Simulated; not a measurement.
# CH₄Si (triplet): inputs that go wrong at distance C1–H5 along a hydrogen transfer = 1.466 Å

2 inputs are run for CH₄Si (triplet) as typed; the log has to tell whether the result can be used and what must change.

Method: the settings change from run to run; program: unnamed code, Gaussian basis.

### 1 What is computed

The geometry derives from fragments relaxed apart (PBE0/def2-TZVP) and kept rigid, so it is no stationary point. A hydrogen atom is moved between rigid fragments.

6 atoms, charge 0, spin multiplicity 3.

Atoms are counted from 1 here; the program's logs count them from 0.

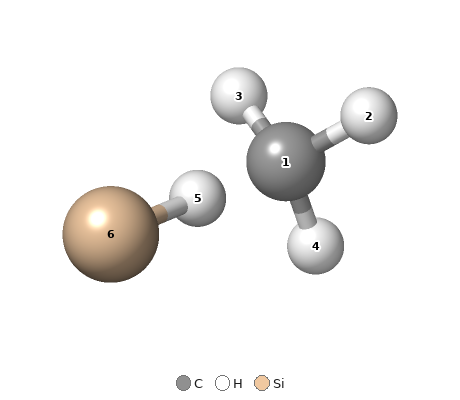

The geometry (carbon grey, hydrogen white, silicon light orange); atoms are numbered from 1 in the order of the file.

### 2 Input 1

The input, in.yaml:

```yaml
crystal:
  periodic: [false, false, false]
  atoms:
    - {symbol: C, position_ang: [-1.858138, 0.000000, 0.000000]}
    - {symbol: H, position_ang: [-2.221344, 1.027301, 0.000000]}
    - {symbol: H, position_ang: [-2.221344, -0.513650, 0.889668]}
    - {symbol: H, position_ang: [-2.221344, -0.513650, -0.889669]}
    - {symbol: H, position_ang: [-0.392138, 0.000000, 0.000000]}
    - {symbol: Si, position_ang: [1.047862, 0.000000, 0.000000]}
basis:
  gaussian: {orbitals: cc-pVDZ, fitting: {mean_field: def2-universal-jkfit}}
magnetization: {spin_polarized: false, initial_magnetization: 2}
correlation: {method: fic_mrcisd_q, electrons: outside_noble_gas, active_space: {window: {electrons: 4, orbitals: 4}, states: [{multiplicity: 3, weights: [-1, 1]}]}}
```

The run is started by

```bash
$ dft run in.yaml --threads 1 --pin off --events-out ev --progress --plain --max-ram 2393MiB
```

Log:

```text
Error: set 0 asks for 2 states and needs as many positive weights; it has [-1.0, 1.0]
```

Wall time 0.03 s (1 thread of Arm Neoverse V2, shared host).

What is wrong: The run was refused. The states' weights or spin are impossible. Cure: give positive weights and a multiplicity that fits.

### 3 Input 2

The input, in.yaml:

```yaml
crystal:
  periodic: [false, false, false]
  atoms:
    - {symbol: C, position_ang: [-1.858138, 0.000000, 0.000000]}
    - {symbol: H, position_ang: [-2.221344, 1.027301, 0.000000]}
    - {symbol: H, position_ang: [-2.221344, -0.513650, 0.889668]}
    - {symbol: H, position_ang: [-2.221344, -0.513650, -0.889669]}
    - {symbol: H, position_ang: [-0.392138, 0.000000, 0.000000]}
    - {symbol: Si, position_ang: [1.047862, 0.000000, 0.000000]}
basis:
  gaussian: {orbitals: cc-pVDZ}
magnetization: {spin_polarized: false, initial_magnetization: 2}
correlation: {method: sc_nevpt2, electrons: all, active_space: {window: {electrons: 4, orbitals: 4}, states: [{multiplicity: 3, irrep: T2g, weights: [1]}]}}
accuracy: high
```

Launched as before.

Log:

```text
Functional definition: HF
  name "HF"
  cite "Fock, Z. Phys. 61, 126 (1930) doi:10.1007/BF01340294"
  parent pbe
  exchange = exact_x
  correlation = 0
1159 factors; integrals over basis functions are off by at most 3.9e-9 eV
mean field evaluation 1: about -8948.7188 eV, gradient 2.1e1 eV
mean field evaluation 2: about -8948.7522 eV, gradient 2.1e1 eV
mean field evaluation 4: about -8950.7307 eV, gradient 2.0e0 eV
mean field evaluation 8: about -8950.8166 eV, gradient 4.6e-1 eV
mean field evaluation 16: about -8950.8250 eV, gradient 4.7e-7 eV
mean field evaluation 32: about -8951.2368 eV, gradient 5.3e-7 eV
mean field evaluation 64: about -8951.2332 eV, gradient 5.8e-1 eV
mean field -8951.23682224 eV, -328.9518858509 hartree, gradient 3.4e-8 eV, S^2 2.000000; 6 other end points of the search recorded, 0 dependent functions left out
reference -8951.23682224 eV, -328.9518858509 hartree; 13, 11 occupied and 39, 41 virtual orbitals, 1159 factors
Error: the irrep T2g is not accepted for these orbitals, which take A', A'', or 1 to 2
```

It took 2 s on 1 thread of Arm Neoverse V2, shared host.

What is wrong: The run stopped with an error. The symmetry label isn't in the molecule's group. To mend it, name an irrep that the log lists.

### 4 How the runs ended

```tsv
input	level	ended	cause	time
1	MRCISD+Q(4,4)/cc-pVDZ	refused	the states' weights or spin are impossible	0.03 s
2	NEVPT2(4,4)/cc-pVDZ	stopped by an error	the symmetry label isn't in the molecule's group	2 s
```

1 refused, 1 stopped by an error.
